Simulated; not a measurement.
**CaO (Fm-3m):I_O, thermodynamic levels from a 54-atom cell**

Charge states of I_O in CaO (Fm-3m), set against the band edges. Model: a cell of 54 host atoms with 1 O taken out and 1 I put in.

Method: place-levels on r2SCAN runs: charge-transition levels and formation energies with image-charge correction and potential alignment at the atomic sites; PAW set soft_1.

### 1. The structure

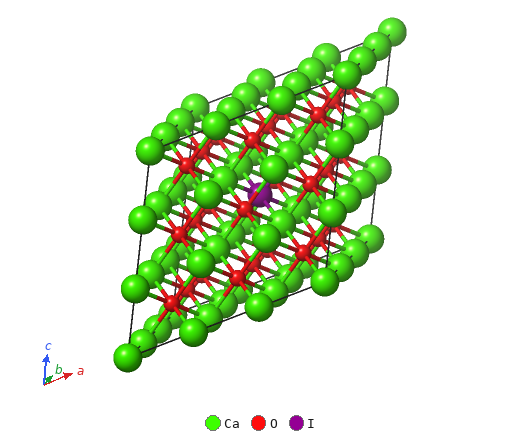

The starting structure, seen slightly off an axis (calcium green, oxygen red, iodine purple). Bonds to atoms that aren't drawn are left out. Some periodic images of atoms are drawn too.

The cell holds 54 atoms: 27 Ca, 26 O and 1 I. Its edges and angles: a = 10.173 Å, b = 10.173 Å, c = 10.173 Å, α = 60.0°, β = 60.0°, γ = 60.0°. It derives from CaO (space group Fm-3m). Nearest the centre at fractional (0.500, 0.500, 0.500): I28 at 0.00 Å, Ca51 at 2.40 Å, Ca47 at 2.40 Å, Ca35 at 2.40 Å, Ca45 at 2.40 Å, Ca29 at 2.40 Å, Ca33 at 2.40 Å, O22 at 3.39 Å.

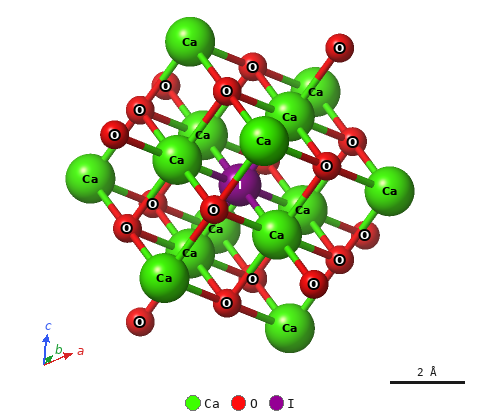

The atoms within 5 Å of the centre.

Structure file:

```xyz
54
Lattice="0.0000 7.1931 7.1931 7.1931 0.0000 7.1931 7.1931 7.1931 0.0000" Properties=species:S:1:pos:R:3 pbc="T T T"
Ca    0.0000    0.0000    0.0000
O     2.3977    2.3977    2.3977
Ca    2.3977    2.3977    0.0000
O     4.7954    4.7954    2.3977
Ca    4.7954    4.7954    0.0000
O     7.1931    7.1931    2.3977
Ca    2.3977    0.0000    2.3977
O     4.7954    2.3977    4.7954
Ca    4.7954    2.3977    2.3977
O     7.1931    4.7954    4.7954
Ca    7.1931    4.7954    2.3977
O     9.5908    7.1931    4.7954
Ca    4.7954    0.0000    4.7954
O     7.1931    2.3977    7.1931
Ca    7.1931    2.3977    4.7954
O     9.5908    4.7954    7.1931
Ca    9.5908    4.7954    4.7954
O    11.9885    7.1931    7.1931
Ca    0.0000    2.3977    2.3977
O     2.3977    4.7954    4.7954
Ca    2.3977    4.7954    2.3977
O     4.7954    7.1931    4.7954
Ca    4.7954    7.1931    2.3977
O     7.1931    9.5908    4.7954
Ca    2.3977    2.3977    4.7954
O     4.7954    4.7954    7.1931
Ca    4.7954    4.7954    4.7954
I     7.1931    7.1931    7.1931
Ca    7.1931    7.1931    4.7954
O     9.5908    9.5908    7.1931
Ca    4.7954    2.3977    7.1931
O     7.1931    4.7954    9.5908
Ca    7.1931    4.7954    7.1931
O     9.5908    7.1931    9.5908
Ca    9.5908    7.1931    7.1931
O    11.9885    9.5908    9.5908
Ca    0.0000    4.7954    4.7954
O     2.3977    7.1931    7.1931
Ca    2.3977    7.1931    4.7954
O     4.7954    9.5908    7.1931
Ca    4.7954    9.5908    4.7954
O     7.1931   11.9885    7.1931
Ca    2.3977    4.7954    7.1931
O     4.7954    7.1931    9.5908
Ca    4.7954    7.1931    7.1931
O     7.1931    9.5908    9.5908
Ca    7.1931    9.5908    7.1931
O     9.5908   11.9885    9.5908
Ca    4.7954    4.7954    9.5908
O     7.1931    7.1931   11.9885
Ca    7.1931    7.1931    9.5908
O     9.5908    9.5908   11.9885
Ca    9.5908    9.5908    9.5908
O    11.9885   11.9885   11.9885
```

Known beforehand: the electronic dielectric constant, 3.85, and the static one, 16.67, computed on the host (DFPT, PBEsol, on the r2SCAN cell), and a cell off the functional's own equilibrium shifts the ionic part.

The cell's shortest repeat is 10.2 Å.

### 2. Charge states

Levels follow from differences of total energies between charge states, each relaxed by itself.

Each atom starts 0.05 Å or so off its site in a random direction: a symmetric start keeps its symmetry, and would miss off-centre moves and Jahn–Teller distortions. Forces are taken at one point at (¼, ¼, ¼). The cell holds 1 electron more than the neutral one, with a uniform background that keeps it neutral on the whole.

The sampling was tested on the host first: at the k-points planned (1x1x1 shifted 0.25 0.25 0.25) its energy lies 0.005 eV an atom from the dense-mesh value, under the bound of 0.02 eV set for this test; that bounds the host's error, not the defect's.

One state's input; the others differ in charge, spin, start and seed, and in occupations where the table says so.

Input file qm1.relax/input.yaml:

```yaml
crystal:
  lattice:
    - [0.0, 2.39769239, 2.39769239]
    - [2.39769239, 0.0, 2.39769239]
    - [2.39769239, 2.39769239, 0.0]
  atoms:
    - { symbol: Ca, position: [0.0, 0.0, 0.0] }
    - { symbol: O, position: [0.5, 0.5, 0.5] }
  supercell: [3, 3, 3]
  defects: [{ substitution: { at: 27, symbol: I } }]
total_charge: -1
basis:
  ecutwfc: 500
  xc_grid: 2
hamiltonian:
  xc: r2scan
  pseudopotentials: { kind: paw, paw: { folder: soft_1 } }
kpoints:
  mp_grid: { grid: [1, 1, 1], shift: [0.25, 0.25, 0.25] }
scf:
  occupations: { method: fixed }
  max_iter: 60
output:
  forces: true
  charged_corrections: { epsilon: 3.85, static_epsilon: 16.67 }
relax:
  f_tol: 0.02
  max_steps: 80
  random_displacement: { amplitude: 0.05, seed: 7110 }
checkpoint:
  write: "../qm1.relax.run"
  compress: false
  write_wavefunctions: true
  write_every: 100000
```

On the command line:

```bash
dft run input.yaml --threads 4 --pin off --max-ram 15073MiB --backend cpu --events-out ev --progress --plain --runs-dir out
```

The relaxed structure is kept and the sampling changed to a 2×2×2 shifted mesh.

The run of this state that the levels use, under r2SCAN:

Input file qm1.point/input.yaml:

```yaml
crystal:
  checkpoint: "../qm1.relax.run"
  host: checkpoint
total_charge: -1
basis:
  ecutwfc: 500
  xc_grid: 2
hamiltonian:
  xc: r2scan
  pseudopotentials: { kind: paw, paw: { folder: soft_1 } }
kpoints:
  mp_grid: { grid: [2, 2, 2], shift: [0.5, 0.5, 0.5] }
scf:
  occupations: { method: fermi_dirac, width: 0.01 }
  max_iter: 60
output:
  forces: true
  eigenvalues: true
  charged_corrections:
    epsilon: 3.85
    static_epsilon: 16.67
    defect_position: [0.5, 0.5, 0.5]
  eigenstates: { localisation: true }
  populations: true
  band_densities: [{ bands: [v1, v1] }, { bands: [c1, c1] }]
  write_density: true
  write_potential: true
  volumetric_format: npy
  elf: true
checkpoint:
  read: "../qm1.relax.run"
  write: "../qm1.point.run"
  compress: false
  write_wavefunctions: false
  write_every: 100000
```

Relaxations under r2SCAN at one point at (¼, ¼, ¼); times on 4 threads of Intel Xeon Platinum 8259CL at 2.50GHz (Skylake/Cascade Lake), shared host:

```
charge  moment (μB)  occupations    outcome  steps  largest displacement against the far atoms (Å)     time
    −1            0        fixed  converged     16                                            0.31  5.9 min
     0            1        fixed  converged     11                                            0.31   10 min
    +1            0        fixed  converged      6                                            0.31  2.4 min
    −1            2        fixed  converged      6                                            0.31  5.6 min
```

Single points under r2SCAN at a 2×2×2 shifted mesh; times on 4 threads of Intel Xeon Platinum 8259CL at 2.50GHz (Skylake/Cascade Lake), shared host:

```
charge  moment (μB)  occupations    outcome     time
    −1            0  fermi-dirac  converged  2.2 min
     0            1  fermi-dirac  converged  4.6 min
    +1            0  fermi-dirac  converged  2.1 min
    −1            2  fermi-dirac  converged  5.2 min
```

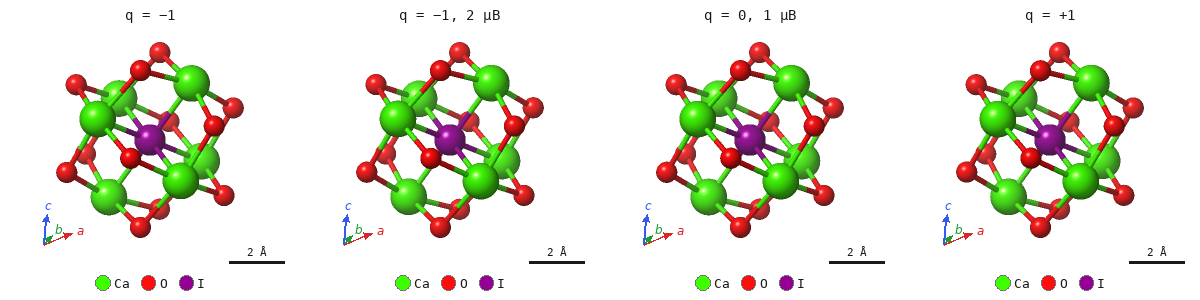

The structures near the centre after relaxation with r2SCAN, by charge.

Distances (Å) from I28 to the nearest atoms after relaxation with r2SCAN:

```
charge  moment (μB)       1.       2.       3.       4.       5.       6.
    −1            0  Ca 2.71  Ca 2.71  Ca 2.71  Ca 2.71  Ca 2.71  Ca 2.71
    −1            2  Ca 2.71  Ca 2.71  Ca 2.71  Ca 2.71  Ca 2.71  Ca 2.71
     0            1  Ca 2.71  Ca 2.71  Ca 2.71  Ca 2.71  Ca 2.71  Ca 2.71
    +1            0  Ca 2.71  Ca 2.71  Ca 2.71  Ca 2.71  Ca 2.71  Ca 2.71
```

### 3. Placing the levels, r2SCAN

A charged cell interacts with its images and the background, and its potential has another zero than the host's. place-levels removes the first by a point-charge model, screened by the static dielectric constant since the ions have relaxed around the charge, and the second by comparing potentials at atoms far from the defect.

The host is a run of the defect-free crystal in the same cutoffs, grids and k-points, so that basis and sampling errors cancel in part in the differences. The host is run in a cell of 2 atoms on a matching mesh. Its band edges are searched through the zone by a band path, so the gap is smaller than, or equal to, that on the mesh. Chemical potentials are energies per atom of O (O2 molecule) and I (solid I2 (Cmce)), run with the same functional and cutoff.

Input file levels.point.yaml:

```yaml
host:
  run: host.point.run
states: [qm1.point.run, q0_M1.point.run, qp1.point.run, qm1_M2.point.run]
geometry_from:
  qm1.point.run: qm1.relax.run
  q0_M1.point.run: q0_M1.relax.run
  qp1.point.run: qp1.relax.run
  qm1_M2.point.run: qm1_M2.relax.run
chemical_potentials:
  O:
    energy: -565.989614
    dataset: <sha256 of the dataset>
  I:
    energy: -7528.116164
    dataset: "<sha256 of the dataset>"
epsilon: 3.85
static_epsilon: 16.67
vertical:
  - { from: qm1.point.run, to: qm1.point_neutral.run }
  - { from: qp1.point.run, to: qp1.point_neutral.run }
  - { from: qm1_M2.point.run, to: qm1_M2.point_neutral.run }
```

On the command line:

```bash
dft place-levels levels.point.yaml -- --threads 4 --pin off --max-ram 15073MiB
```

Numbers of over 12 decimals in the logs are rounded to 6 here.

Log:

```text
[... repeated set-up lines and file paths are left out, and long positions are rounded to six places ...]
(+1/0) 4.174 eV above the valence edge, 0.024 eV under the conduction edge
(0/-1) 4.243 eV above the valence edge (+4.348 eV without the band-filling correction), in the conduction band
formation energy of charge +1: +5.490 eV with the Fermi level at the valence edge
formation energy of charge 0: +9.663 eV with the Fermi level at the valence edge
formation energy of charge -1: +13.907 eV with the Fermi level at the valence edge
vertical -1 to 0: no energy, since no alignment is typed
  the change from vertical[0].from (qm1.point.run) to vertical[0].to (qm1.point_neutral.run): by its potential at epsilon 3.85 it stands at 0.501 0.500 0.500, with an rms radius of about 6.2 Å (3.6 3.6 3.6 Å across the planes of the cell's vectors); [...]
vertical +1 to 0: no energy, since no alignment is typed
  the change from vertical[1].from (qp1.point.run) to vertical[1].to (qp1.point_neutral.run): by its potential at epsilon 3.85 it stands at 0.500 0.500 0.500, with an rms radius of about 6.3 Å (3.7 3.7 3.7 Å across the planes of the cell's vectors); [...]
vertical -1 to 0: no energy, since no alignment is typed
  the change from vertical[2].from (qm1_M2.point.run) to vertical[2].to (qm1_M2.point_neutral.run): by its potential at epsilon 3.85 it stands at 0.500 0.501 0.500, with an rms radius of about 5.7 Å (3.3 3.3 3.3 Å across the planes of the cell's vectors); [...]
  edges by r2scan, gap 4.197 eV; the host is sampled to repeats of 20.35 Å
  the defect's cells are sampled to repeats of 20.35 Å, like sampling
  charge +1: -71604.6045 eV with its correction of +0.657 eV, at epsilon 16.67, aligned at sites: +0.5197 eV, mean over 21 atomic sites at or beyond 5.09 Å from the defect at [0.5000, 0.5000, 0.5000], with -0.000000 for the charge's moments and without [...]
  charge 0: +0.000 eV for its dipole among its images, +0.000 omitted
  states[1] (q0_M1.point.run): levels filled in part (TS 0.002 eV): its energy is of no whole electron's
  charge -1: -71581.2089 eV with its correction of -0.494 eV, at epsilon 16.67, aligned at sites: +0.6315 eV, mean over 21 atomic sites at or beyond 5.09 Å from the defect at [0.5000, 0.5000, 0.5000], with +0.000000 for the charge's moments and without [...]
  states[0] (qm1.point.run): levels filled in part (TS 0.002 eV): its energy is of no whole electron's
  charge -1: states[3] (qm1_M2.point.run) stands 0.336 eV higher, with a moment of 2.00 μB against 0.00
  states[3] (qm1_M2.point.run): levels filled in part (TS 0.003 eV): its energy is of no whole electron's
  of states[2] (qp1.point.run): how wide its charge is, is not read beside other atoms or cores, and a band state would take no correction. [...]
  of states[1] (q0_M1.point.run): its alignment with the host at atomic sites is doubtful: the cell is too small to show whether the defect's potential has decayed: take a larger one; [...]
  of states[0] (qm1.point.run): it parts from the run at its places by a charge that spreads by about 3.6 Å along one vector (1.4 Å or more is wide), by its potential at epsilon 3.85, taken for that of held ions (one typed too small widens it), where the cell [...]
  of states[3] (qm1_M2.point.run): it parts from the run at its places by a charge that spreads by about 3.3 Å along one vector (1.4 Å or more is wide), by its potential at epsilon 3.85, taken for that of held ions (one typed too small widens it), where the [...]
  vertical[0].from (qm1.point.run): levels filled in part (TS 0.002 eV): its energy is of no whole electron's
  of vertical[0].from (qm1.point.run): it parts from the run at its places by a charge that spreads by about 3.6 Å along one vector (1.4 Å or more is wide), by its potential at epsilon 3.85, taken for that of held ions (one typed too small widens it), where [...]
  of vertical[0].to (qm1.point_neutral.run): its moments are held at its close (magnetization.spin_locking), by a field of 0.071 eV a Bohr magneton, and its energy and levels are of the state that this holds: a run that lets them go can end lower; [...]
  of vertical[1].from (qp1.point.run): it parts from the run at its places by a charge that spreads by about 3.7 Å along one vector (1.4 Å or more is wide), by its potential at epsilon 3.85, taken for that of held ions (one typed too small widens it), where [...]
  vertical[1].to (qp1.point_neutral.run): levels filled in part (TS 0.003 eV): its energy is of no whole electron's
  of vertical[1].to (qp1.point_neutral.run): its moments are held at its close (magnetization.spin_locking), by a field of 0.075 eV a Bohr magneton, and its energy and levels are of the state that this holds: a run that lets them go can end lower; [...]
  vertical[2].from (qm1_M2.point.run): levels filled in part (TS 0.003 eV): its energy is of no whole electron's
  of vertical[2].from (qm1_M2.point.run): its moments are held at its close (magnetization.spin_locking), by a field of 0.280 eV a Bohr magneton, and its energy and levels are of the state that this holds: a run that lets them go can end lower; [...]
  vertical[2].to (qm1_M2.point_neutral.run): levels filled in part (TS 0.003 eV): its energy is of no whole electron's
  of vertical[2].to (qm1_M2.point_neutral.run): its moments are held at its close (magnetization.spin_locking), by a field of 0.071 eV a Bohr magneton, and its energy and levels are of the state that this holds: a run that lets them go can end lower; [...]
```

It took 0.85 s on 4 threads of Intel Xeon Platinum 8259CL at 2.50GHz (Skylake/Cascade Lake), shared host.

(Part 1 of 2 ends here.)

[Logs are printed without paths, hosts, clocks, repeated set-up lines and the standing remarks that a program may print on its own settings, such as how far it seeks lower states.]

[Hosts, paths, dates, database ids (printed as entryN), source tags and the programs' standing remarks are cut or masked in the printed files.]

[Where a table of states has a column of steps, it counts the stored structures, which are thinned; the runs took as many ionic steps or more.]

[A defect's name tells the site on which it was built; relaxed atoms can leave that site.]

[For some hosts the program warned that the k-mesh of the response run may be too coarse for force constants and the static dielectric constant; such warnings are not shown here.]
